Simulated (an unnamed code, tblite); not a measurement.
# (CdO)2 ring (Cd₂O₂): charged states by level of theory

Aim: the energy of removing an electron for (CdO)2 ring (Cd₂O₂), by energy differences, and how well orbital energies stand in for it.

Program: unnamed code, Gaussian basis. Level of theory: as each input shows. These are calculated values, not measurements.

Plan: charge +1 doublet, at the geometry of the singlet (PBE0-D4/def2-TZVP, PBE-D4/def2-TZVP, r2SCAN-D4/def2-TZVP); charge +1 doublet, relaxed (PBE0-D4/def2-TZVP, PBE-D4/def2-TZVP); the starting singlet's energies come from earlier runs.

1 further run of the same task is left out (it didn't finish). Runs told in other sessions of the task aren't counted.

## 1. The relaxed structure

The geometry is that of the singlet, from an earlier relaxation (r2SCAN-D4/def2-TZVP).

4 atoms, charge 0, spin multiplicity 1.

Atoms are counted from 1 here; the program's logs count them from 0.

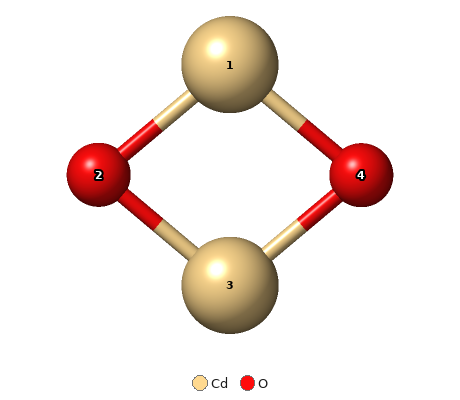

The structure; cadmium orange, oxygen red; atoms are numbered from 1 in the order of the file.

Geometry (Å):

```xyz
4
charge 0, multiplicity 1
Cd   -0.7070   -0.4919    1.0450
O     0.7322   -1.4190   -0.1725
Cd    0.7069    0.4919   -1.0451
O    -0.7321    1.4190    0.1725
```

Cd takes a core potential in the def2 sets. No spin-orbit coupling is included.

## 2. Charge +1 doublet at the fixed geometry, first pass, PBE0-D4/def2-SVP

The input, in.yaml:

```yaml
crystal:
  periodic: [false, false, false]
  atoms:
    - {symbol: Cd, position_ang: [-0.706995, -0.491906, 1.045043]}
    - {symbol: O, position_ang: [0.732198, -1.419005, -0.172483]}
    - {symbol: Cd, position_ang: [0.706937, 0.491890, -1.045087]}
    - {symbol: O, position_ang: [-0.732139, 1.419021, 0.172527]}
basis:
  gaussian: {orbitals: def2-SVP}
total_charge: 1
magnetization: {spin_polarized: true, initial_magnetization: 1}
hamiltonian: {xc: pbe0, dispersion: d4}
output: {orbitals: {seedname: orbitals}}
```

On the command line:

```console
> dft run in.yaml --threads 4 --pin off --events-out ev --progress --plain --max-ram 3916MiB
```

What it wrote:

```text
Functional definition: PBE0
  name "PBE0"
  cite "Adamo & Barone, J. Chem. Phys. 110, 6158 (1999) doi:10.1063/1.478522"
  cite "Perdew, Burke & Ernzerhof, Phys. Rev. Lett. 77, 3865 (1996) doi:10.1103/PhysRevLett.77.3865"
  parent pbe
  parameter a = 0.25
  parameter kappa = 0.804
  parameter beta = 0.06672455060314922
  exchange = (1 - a)*pbe_x(kappa = kappa, mu = beta*pi^2/3) + a*exact_x
  correlation = pbe_c(beta = beta)
908 factors; integrals over basis functions are off by at most 5.6e-4 eV
mean field evaluation 1: about -13161.8007 eV, gradient 9.7e1 eV
mean field evaluation 2: about -12865.9040 eV, gradient 1.9e2 eV
mean field evaluation 4: about -13200.7832 eV, gradient 2.2e1 eV
mean field evaluation 8: about -13202.8625 eV, gradient 7.6e-1 eV
mean field evaluation 16: about -13202.8678 eV, gradient 4.2e-3 eV
mean field evaluation 32: about -13202.8678 eV, gradient 1.6e-5 eV
mean field -13202.86784124 eV, -485.1964439405 hartree, gradient 9.8e-6 eV, S^2 0.858440; 6 other end points of the search recorded, 0 dependent functions left out
reference -13202.86787635 eV, -485.1964452306 hartree; 28, 27 occupied and 62, 63 virtual orbitals, 908 factors
Total energy: -13202.95996601 eV, -485.1998294632 hartree
```

It took 6.5 s on 4 threads of Arm Neoverse V1, shared host.

From the report: HOMO -12.84 eV, LUMO -9.34 eV (over both spins); ⟨S²⟩ 0.858 (pure: 0.75).

## 3. Charge +1 doublet at the fixed geometry, PBE0-D4/def2-TZVP

start.molden holds the orbitals of an earlier run on this state, given as this run's starting guess.

in.yaml, as its differences from that of step 2:

```diff
@@ -8,3 +8,3 @@
 basis:
-  gaussian: {orbitals: def2-SVP}
+  gaussian: {orbitals: def2-TZVP, initial_orbitals: start.molden}
 total_charge: 1
@@ -12,2 +12,3 @@
 hamiltonian: {xc: pbe0, dispersion: d4}
+scf: {omitted_lower_state_checks: [starts]}
 output: {orbitals: {seedname: orbitals}}
```

The command is unchanged.

What it wrote:

```text
Functional definition: PBE0
  name "PBE0"
  cite "Adamo & Barone, J. Chem. Phys. 110, 6158 (1999) doi:10.1063/1.478522"
  cite "Perdew, Burke & Ernzerhof, Phys. Rev. Lett. 77, 3865 (1996) doi:10.1103/PhysRevLett.77.3865"
  parent pbe
  parameter a = 0.25
  parameter kappa = 0.804
  parameter beta = 0.06672455060314922
  exchange = (1 - a)*pbe_x(kappa = kappa, mu = beta*pi^2/3) + a*exact_x
  correlation = pbe_c(beta = beta)
these checks for a lower state are left out or cut short: starts
1142 factors; their error is unknown
mean field evaluation 1: about -13207.6692 eV, gradient 9.0e1 eV
mean field evaluation 2: about -13209.8619 eV, gradient 2.4e0 eV
mean field evaluation 4: about -13210.0442 eV, gradient 3.0e-1 eV
mean field evaluation 8: about -13210.0443 eV, gradient 1.7e-5 eV
mean field -13210.04430332 eV, -485.4601740575 hartree, gradient 8.8e-6 eV, S^2 0.857452; 0 other end points of the search recorded, 0 dependent functions left out
reference -13210.04434033 eV, -485.4601754174 hartree; 28, 27 occupied and 114, 115 virtual orbitals, 1142 factors
Total energy: -13210.13642999 eV, -485.4635596500 hartree
Checks for a lower state left out: starts
```

It took 8 s on 4 threads of Arm Neoverse V1, shared host; peak memory 0.64 GiB.

From the report: HOMO -12.98 eV, LUMO -9.44 eV (over both spins); ⟨S²⟩ 0.857 (pure: 0.75).

## 4. Charge +1 doublet at the fixed geometry, PBE-D4/def2-TZVP

in.yaml, as its differences from that of step 3:

```diff
@@ -11,3 +11,3 @@
 magnetization: {spin_polarized: true, initial_magnetization: 1}
-hamiltonian: {xc: pbe0, dispersion: d4}
+hamiltonian: {xc: pbe, dispersion: d4}
 scf: {omitted_lower_state_checks: [starts]}
```

Launched as before.

What it wrote:

```text
Functional definition: PBE
  name "PBE"
  cite "Perdew, Burke & Ernzerhof, Phys. Rev. Lett. 77, 3865 (1996) doi:10.1103/PhysRevLett.77.3865"
  parent pbe
  parameter kappa = 0.804
  parameter beta = 0.06672455060314922
  exchange = pbe_x(kappa = kappa, mu = beta*pi^2/3)
  correlation = pbe_c(beta = beta)
these checks for a lower state are left out or cut short: starts
1040 factors; their error is unknown
mean field evaluation 1: about -13210.9064 eV, gradient 6.3e0 eV
mean field evaluation 2: about -13211.1521 eV, gradient 2.9e-1 eV
mean field evaluation 4: about -13211.1485 eV, gradient 8.4e-2 eV
mean field evaluation 8: about -13211.1504 eV, gradient 1.9e-2 eV
mean field evaluation 16: about -13211.1504 eV, gradient 7.7e-5 eV
mean field -13211.15043683 eV, -485.5008237141 hartree, gradient 6.2e-6 eV, S^2 0.785341; 0 other end points of the search recorded, 0 dependent functions left out
reference -13211.15048505 eV, -485.5008254861 hartree; 28, 27 occupied and 114, 115 virtual orbitals, 1040 factors
Total energy: -13211.26061910 eV, -485.5048728377 hartree
Checks for a lower state left out: starts
```

Wall time 7.5 s (4 threads of Arm Neoverse V1, shared host).

From the report: HOMO -11.55 eV, LUMO -11.18 eV (over both spins); ⟨S²⟩ 0.785 (pure: 0.75).

## 5. Charge +1 doublet at the fixed geometry, r2SCAN-D4/def2-TZVP

in.yaml, as its differences from that of step 4:

```diff
@@ -11,3 +11,3 @@
 magnetization: {spin_polarized: true, initial_magnetization: 1}
-hamiltonian: {xc: pbe, dispersion: d4}
+hamiltonian: {xc: r2scan, dispersion: d4}
 scf: {omitted_lower_state_checks: [starts]}
```

Launched as before.

What it wrote, shortened:

```text
Functional definition: r2SCAN
  name "r2SCAN"
  cite "Furness, Kaplan, Ning, Perdew & Sun, J. Phys. Chem. Lett. 11, 8208 (2020) doi:10.1021/acs.jpclett.0c02405"
  cite "Furness, Kaplan, Ning, Perdew & Sun, J. Phys. Chem. Lett. 11, 9248 (2020) doi:10.1021/acs.jpclett.0c03077"
  parent r2scan
[...]
1040 factors; their error is unknown
[...]
mean field -13216.21476578 eV, -485.6869343704 hartree, gradient 5.4e-6 eV, S^2 0.825833; 0 other end points of the search recorded, 0 dependent functions left out
reference -13216.21478636 eV, -485.6869351267 hartree; 28, 27 occupied and 114, 115 virtual orbitals, 1040 factors
Total energy: -13216.23644278 eV, -485.6877309852 hartree
Checks for a lower state left out: starts
```

Wall time 17 s (4 threads of Arm Neoverse V1, shared host).

From the report: HOMO -11.73 eV, LUMO -10.51 eV (over both spins); ⟨S²⟩ 0.826 (pure: 0.75).

## 6. Vertical ionisation energy

Charged state less starting state, singlet to doublet; the starting state's energies are those of its earlier runs.

```tsv
level	vertical ionisation energy (eV)	time
PBE-D4/def2-TZVP	+8.19	8.7 s
r2SCAN-D4/def2-TZVP	+7.92	20 s
PBE0-D4/def2-TZVP	+7.78	10 s
```

Times add the two runs; a level without a time comes out of a correlated run.

Beside −ε(HOMO) of the starting state:

```tsv
level	−ε(HOMO) (eV)	by difference (eV)	mismatch (eV)
PBE-D4/def2-TZVP	5.19	8.19	-3.00
r2SCAN-D4/def2-TZVP	5.28	7.92	-2.64
PBE0-D4/def2-TZVP	6.18	7.78	-1.60
```

## 7. Relaxing the charge +1 doublet

in.yaml, as its differences from that of step 5:

```diff
@@ -8,3 +8,3 @@
 basis:
-  gaussian: {orbitals: def2-TZVP, initial_orbitals: start.molden}
+  gaussian: {orbitals: def2-TZVP}
 total_charge: 1
@@ -12,3 +12,4 @@
 hamiltonian: {xc: r2scan, dispersion: d4}
-scf: {omitted_lower_state_checks: [starts]}
+scf: {lower_state_search: "off"}
 output: {orbitals: {seedname: orbitals}}
+relax: {f_tol: 0.02, max_steps: 100}
```

Same command.

What it wrote, shortened:

```text
Functional definition: r2SCAN
  name "r2SCAN"
  cite "Furness, Kaplan, Ning, Perdew & Sun, J. Phys. Chem. Lett. 11, 8208 (2020) doi:10.1021/acs.jpclett.0c02405"
  cite "Furness, Kaplan, Ning, Perdew & Sun, J. Phys. Chem. Lett. 11, 9248 (2020) doi:10.1021/acs.jpclett.0c03077"
  parent r2scan
[...]
1040 factors; their error is unknown
[...]
mean field -13216.21476578 eV, -485.6869343704 hartree, gradient 3.8e-6 eV, S^2 0.825833; 0 other end points of the search recorded, 0 dependent functions left out
[...]
reference -13216.21478636 eV, -485.6869351267 hartree; 28, 27 occupied and 114, 115 virtual orbitals, 1040 factors
relax step   1: F+E_penalty+E_count = -13216.23642220 eV  Δ(F+E_penalty+E_count) = +0.000e0 eV  max|allowed force component| = 8.919e-1 eV/Å  Δτ_max = 0.0000 Å  (26 SCF iters, accepted)
[...]
relax step   3: F+E_penalty+E_count = -13216.54222195 eV  Δ(F+E_penalty+E_count) = -1.617e-2 eV  max|allowed force component| = 8.196e-2 eV/Å  Δτ_max = 0.0417 Å  (26 SCF iters, accepted)
[...]
relax step   4: F+E_penalty+E_count = -13216.54283498 eV  Δ(F+E_penalty+E_count) = -6.130e-4 eV  max|allowed force component| = 1.831e-3 eV/Å  Δτ_max = 0.0064 Å  (27 SCF iters, accepted)
Total energy: -13216.54285689 eV, -485.6989914961 hartree
Atom 0 at    -0.785828    -0.546723     1.161592 Å, force    -0.001220    -0.000794     0.001831 eV/Å
Atom 1 at     0.652793    -1.265099    -0.153810 Å, force     0.000445    -0.000841    -0.000169 eV/Å
Atom 2 at     0.785802     0.546712    -1.161614 Å, force     0.001275     0.000806    -0.001792 eV/Å
Atom 3 at    -0.652766     1.265109     0.153833 Å, force    -0.000500     0.000828     0.000130 eV/Å
Dipole moment:    -0.000031    -0.000012    -0.000026 e Å
Checks for a lower state left out: stability, starts, cluster_reference, orbital_swaps, neighbouring_geometries, increment
```

It took 15 s on 4 threads of Arm Neoverse V1, shared host.

Relaxation path:

```tsv
step	energy from step 1 (eV)	largest force component (eV/Å)
1	0.0000	0.8919
2	-0.2896	0.3444
3	-0.3058	0.0820
4	-0.3064	0.0018
```

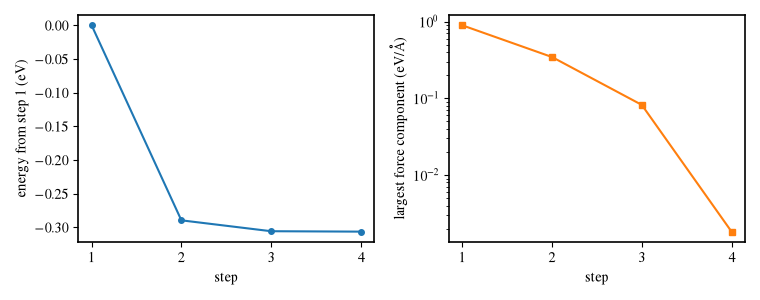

Energy and largest force along the relaxation.

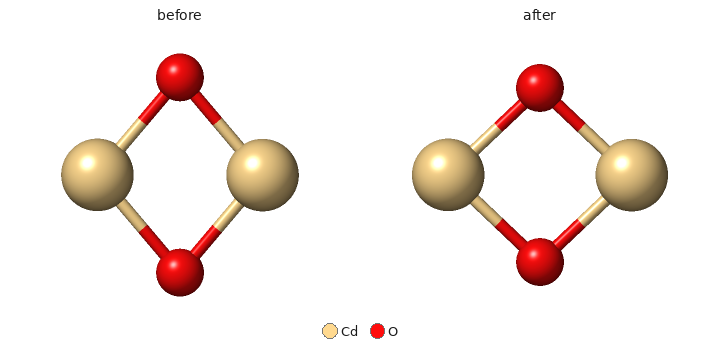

The geometry before (left) and after (right).

Distances of close pairs at the start and the end, largest changes first:

```tsv
bond	before (Å)	after (Å)	change (Å)
Cd1–Cd3	2.708	3.010	+0.302
O2–Cd3	2.101	2.078	-0.023
Cd1–O4	2.101	2.078	-0.023
Cd1–O2	2.101	2.077	-0.023
Cd3–O4	2.101	2.077	-0.023
```

## 8. Charge +1 doublet, PBE0-D4/def2-TZVP

The input, in.yaml:

```yaml
crystal:
  periodic: [false, false, false]
  atoms:
    - {symbol: Cd, position_ang: [-0.785828, -0.546723, 1.161592]}
    - {symbol: O, position_ang: [0.652793, -1.265099, -0.153810]}
    - {symbol: Cd, position_ang: [0.785802, 0.546712, -1.161614]}
    - {symbol: O, position_ang: [-0.652766, 1.265109, 0.153833]}
basis:
  gaussian: {orbitals: def2-TZVP, initial_orbitals: start.molden}
total_charge: 1
magnetization: {spin_polarized: true, initial_magnetization: 1}
hamiltonian: {xc: pbe0, dispersion: d4}
scf: {omitted_lower_state_checks: [starts]}
output: {orbitals: {seedname: orbitals}}
```

Launched as before.

What it wrote:

```text
Functional definition: PBE0
  name "PBE0"
  cite "Adamo & Barone, J. Chem. Phys. 110, 6158 (1999) doi:10.1063/1.478522"
  cite "Perdew, Burke & Ernzerhof, Phys. Rev. Lett. 77, 3865 (1996) doi:10.1103/PhysRevLett.77.3865"
  parent pbe
  parameter a = 0.25
  parameter kappa = 0.804
  parameter beta = 0.06672455060314922
  exchange = (1 - a)*pbe_x(kappa = kappa, mu = beta*pi^2/3) + a*exact_x
  correlation = pbe_c(beta = beta)
these checks for a lower state are left out or cut short: starts
1142 factors; their error is unknown
mean field evaluation 1: about -13210.1638 eV, gradient 4.1e0 eV
mean field evaluation 2: about -13210.2325 eV, gradient 9.2e-2 eV
mean field evaluation 4: about -13210.3891 eV, gradient 9.8e-4 eV
mean field evaluation 8: about -13210.3891 eV, gradient 1.2e-5 eV
mean field -13210.38907684 eV, -485.4728442504 hartree, gradient 1.6e-5 eV, S^2 0.856674; 0 other end points of the search recorded, 0 dependent functions left out
reference -13210.38911563 eV, -485.4728456761 hartree; 28, 27 occupied and 114, 115 virtual orbitals, 1142 factors
Total energy: -13210.48227996 eV, -485.4762694021 hartree
Checks for a lower state left out: starts
```

Run time: 7.5 s. Hardware: 4 threads of Arm Neoverse V1, shared host; peak memory 0.64 GiB.

Report: HOMO -12.57 eV, LUMO -8.98 eV (over both spins); ⟨S²⟩ 0.857 (pure: 0.75).

## 9. Charge +1 doublet, PBE-D4/def2-TZVP

in.yaml, as its differences from that of step 8:

```diff
@@ -11,3 +11,3 @@
 magnetization: {spin_polarized: true, initial_magnetization: 1}
-hamiltonian: {xc: pbe0, dispersion: d4}
+hamiltonian: {xc: pbe, dispersion: d4}
 scf: {omitted_lower_state_checks: [starts]}
```

Same command.

What it wrote:

```text
Functional definition: PBE
  name "PBE"
  cite "Perdew, Burke & Ernzerhof, Phys. Rev. Lett. 77, 3865 (1996) doi:10.1103/PhysRevLett.77.3865"
  parent pbe
  parameter kappa = 0.804
  parameter beta = 0.06672455060314922
  exchange = pbe_x(kappa = kappa, mu = beta*pi^2/3)
  correlation = pbe_c(beta = beta)
these checks for a lower state are left out or cut short: starts
1040 factors; their error is unknown
mean field evaluation 1: about -13211.2084 eV, gradient 6.3e0 eV
mean field evaluation 2: about -13211.4391 eV, gradient 2.8e-1 eV
mean field evaluation 4: about -13211.4366 eV, gradient 9.4e-2 eV
mean field evaluation 8: about -13211.4366 eV, gradient 1.7e-5 eV
mean field -13211.43664883 eV, -485.5113418110 hartree, gradient 4.7e-6 eV, S^2 0.783697; 0 other end points of the search recorded, 0 dependent functions left out
reference -13211.43669890 eV, -485.5113436511 hartree; 28, 27 occupied and 114, 115 virtual orbitals, 1040 factors
Total energy: -13211.54816531 eV, -485.5154399662 hartree
Checks for a lower state left out: starts
```

Run time: 2.9 s. Hardware: 4 threads of Arm Neoverse V1, shared host.

From the report: HOMO -11.12 eV, LUMO -10.48 eV (over both spins); ⟨S²⟩ 0.784 (pure: 0.75).

## 10. Adiabatic ionisation energy

Charged state less starting state, singlet to doublet; the starting state's energies are those of its earlier runs.

```tsv
level	adiabatic ionisation energy (eV)	time
PBE-D4/def2-TZVP	+7.90	4.1 s
PBE0-D4/def2-TZVP	+7.44	9.9 s
```

Times add the two runs; a level without a time comes out of a correlated run.

## 11. Results

| quantity | value |
| --- | --- |
| vertical ionisation energy, functionals in def2-TZVP | 7.78 (PBE0-D4) to 8.19 eV (PBE-D4) |
| adiabatic ionisation energy, functionals in def2-TZVP | 7.44 (PBE0-D4) to 7.90 eV (PBE-D4) |
| relaxation of the cation side, PBE-D4/def2-TZVP | 0.29 eV |

What this shows: The vertical ionisation energy spans 7.78 to 8.19 eV over the functionals. −ε(HOMO) misses the level's own difference by -1.60 eV at best (PBE0-D4) and -3.00 eV at worst (PBE-D4). The adiabatic ionisation energy spans 7.44 to 7.90 eV over the functionals. Relaxing the oxidised state gains 0.29 eV at PBE-D4/def2-TZVP.
